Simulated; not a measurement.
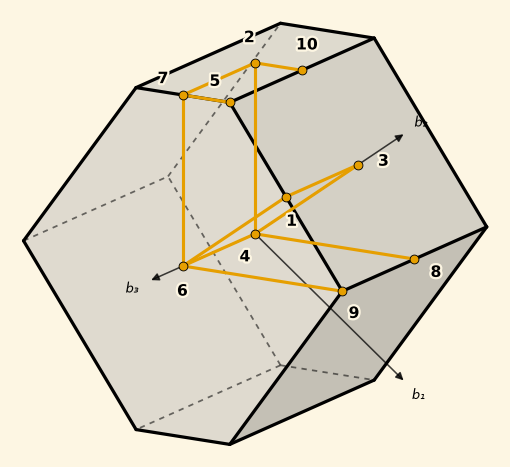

For CmRhC2, the input geometry of an electronic-structure calculation (not necessarily at equilibrium); the starting structure was generated, so it need not be a known form of this composition: the first Brillouin zone of a base-centred orthorhombic lattice (oA; extended symbol oA1) is drawn with its special points numbered. The drawing is computed from the coordinates (standard cell, symmetry found to 0.002 Å).

a = 4.041 Å, b = 4.747 Å, c = 6.426 Å, α = 90.00°, β = 90.00°, γ = 90.00°.

Labels and path follow the convention of Hinuma et al. (2017), as computed by seekpath; the arrows show the directions of the reciprocal primitive vectors b₁, b₂, b₃, in which coordinates are given.

**Which special point is each number?**

| no. | label | coordinates |
| --- | --- | --- |
| 1 | R | (0, 1/2, 1/2) |
| 2 | Y | (−1/2, 1/2, 0) |
| 3 | S | (0, 1/2, 0) |
| 4 | Γ | (0, 0, 0) |
| 5 | E₀ | (−0.386, 0.614, 1/2) |
| 6 | Z | (0, 0, 1/2) |
| 7 | T | (−1/2, 1/2, 1/2) |
| 8 | Σ₀ | (0.386, 0.386, 0) |
| 9 | A₀ | (0.386, 0.386, 1/2) |
| 10 | C₀ | (−0.386, 0.614, 0) |

Timing: the PBEsol single point behind this (4 atoms in its input) needed 20 s of wall time on 4 threads (processor not recorded). The command was `dft run input.yaml --threads 4 --pin off --max-ram 4096MiB --backend cpu --events-out ev --progress --plain --runs-dir out`. The program was a development build.
